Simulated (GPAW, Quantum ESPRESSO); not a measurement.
Consider NaTiO2 (R-3m).

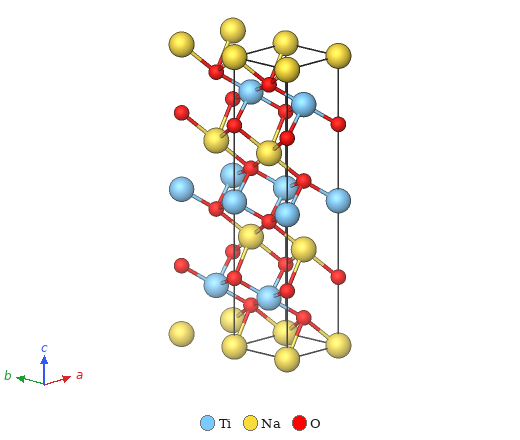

The structure (titanium blue, sodium yellow, oxygen red). Bonds to atoms that aren't drawn are left out. 1×2×1 conventional cells are drawn. Some periodic images of atoms are drawn too.

```cif
data_structure
_symmetry_space_group_name_H-M 'P 1'
_symmetry_Int_Tables_number 1
_cell_length_a 5.6724
_cell_length_b 5.6724
_cell_length_c 5.6724
_cell_angle_alpha 30.805
_cell_angle_beta 30.805
_cell_angle_gamma 30.805
_cell_volume 42.45
loop_
_atom_site_label
_atom_site_type_symbol
_atom_site_fract_x
_atom_site_fract_y
_atom_site_fract_z
_atom_site_occupancy
Ti1 Ti 0.50000 0.50000 0.50000 1
Na2 Na 0.00000 0.00000 0.00000 1
O3 O 0.23620 0.23620 0.23620 1
O4 O 0.76380 0.76380 0.76380 1
```

Absorber: atom 1, with 6 O at 2.07 Å (octahedral, site symmetry -3m). Method: GPAW, LDA, excited-electron core hole (neutral cell), 16-atom cell with 6.0 Å between holes, 5×5×5 k points, dipole transitions, Gaussian full width 0.94 eV up to 4 eV, rising linearly to 3.5 eV at 25 eV.

Predict the near-edge structure at the Ti K edge.

Main maxima up to 30 eV above the zero (height): 8.6 eV (0.97), 14.9 eV (2.73), 22.1 eV (1.27) and 28.1 eV (1.28). A K edge sees empty p states. The first eV above the zero hold little dipole weight, as the lowest empty bands are of d character; the main edge, of 4p character, rises through 0.6 near 11 eV above the zero. The total-energy difference is 4970.79 eV. One term is added: -22.68 eV, since the hole is spin-paired here and a spin-polarised one costs that much less in the free atom (computed apart). The photon energy is then 4948.11 eV. The tabulated edge of the element is 4966 eV. The functional leaves an error in such absolute values: in the free atom LDA prices this hole 13.2 eV below PBE (computed apart), and PBE is itself good to a few eV.

The Ti K spectrum (energy from the lowest empty level; intensity scaled to a mean of 1 over the first 20 eV; polarised curves are means over the symmetry-equivalent atoms):

```
E (eV)  isotropic  ε ⊥ c  ε ∥ c
  -2.0       0.00   0.00   0.00
  -0.5       0.00   0.00   0.00
   1.0       0.04   0.05   0.01
   2.5       0.09   0.05   0.16
   4.0       0.07   0.09   0.04
   5.5       0.37   0.40   0.32
   7.0       0.59   0.46   0.84
   8.5       0.97   0.92   1.06
  10.0       0.61   0.67   0.49
  11.5       0.68   0.71   0.63
  13.0       1.46   1.25   1.89
  14.5       2.66   2.39   3.20
  16.0       2.35   2.72   1.63
  17.5       1.97   2.62   0.67
  19.0       1.25   1.42   0.91
  20.5       1.13   0.83   1.71
  22.0       1.27   0.76   2.28
  23.5       1.16   0.82   1.82
  25.0       1.09   1.03   1.22
  26.5       1.21   1.30   1.03
  28.0       1.28   1.44   0.96
  29.5       1.26   1.45   0.88
  31.0       1.25   1.43   0.88
```

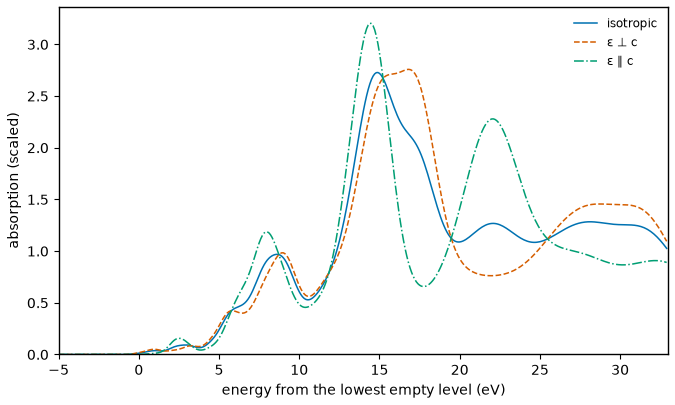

The Ti K edge.

The primitive cell holds an odd number of electrons, so a spin-paired run has to come out metallic; that is right for a metal, but some such compounds are magnetic or distorted insulators. Quadrupole 1s→3d transitions, which feed the pre-edge, are not in the dipole spectrum. The holes are only 6.0 Å apart, so the shape is probably not converged with cell size; no larger cell was run here. The mesh is coarse (0.25 Å⁻¹ between points), so small maxima may be mesh ripples. Lifetime broadening is put in by hand, and intensities beyond about 20 eV depend on it and on the partial waves. The structure is a computed Materials Project entry and may be a hypothetical form.

What the underlying runs cost (GPAW, LDA, NaTiO2, cutoff 500 eV), all on 4 MPI ranks of Arm Neoverse V1, shared host:

| run | atoms | k-mesh | spectrum's k-mesh | empty bands | core hole | wall time |
| --- | --- | --- | --- | --- | --- | --- |
| SCF | 4 | 10×10×10 | – | – | – | 45 s |
| core-level spectrum | 16 | 4×4×4 | 5×5×5 | 124 | XCH | 4.1 min |

[Banner, clock and machine lines of the logs are left out without a mark of their own.]

[Logs are printed without paths, hosts, clocks, repeated set-up lines and the standing remarks that a program may print on its own settings, such as how far it seeks lower states.]

[Hosts, paths, dates, database ids (printed as entryN), source tags and the programs' standing remarks are cut or masked in the printed files.]

[Lists of maxima count a maximum above −3 eV only where it reaches 4 % of the highest in the window and stands out from its surroundings by 2 % of it (1.5 % where it reaches 55 %); shoulders and weaker maxima are passed over, and of the rest the first, up to two pre-edge ones and the few strongest are named.]

[This study's Quantum ESPRESSO runs used version 7.5.]
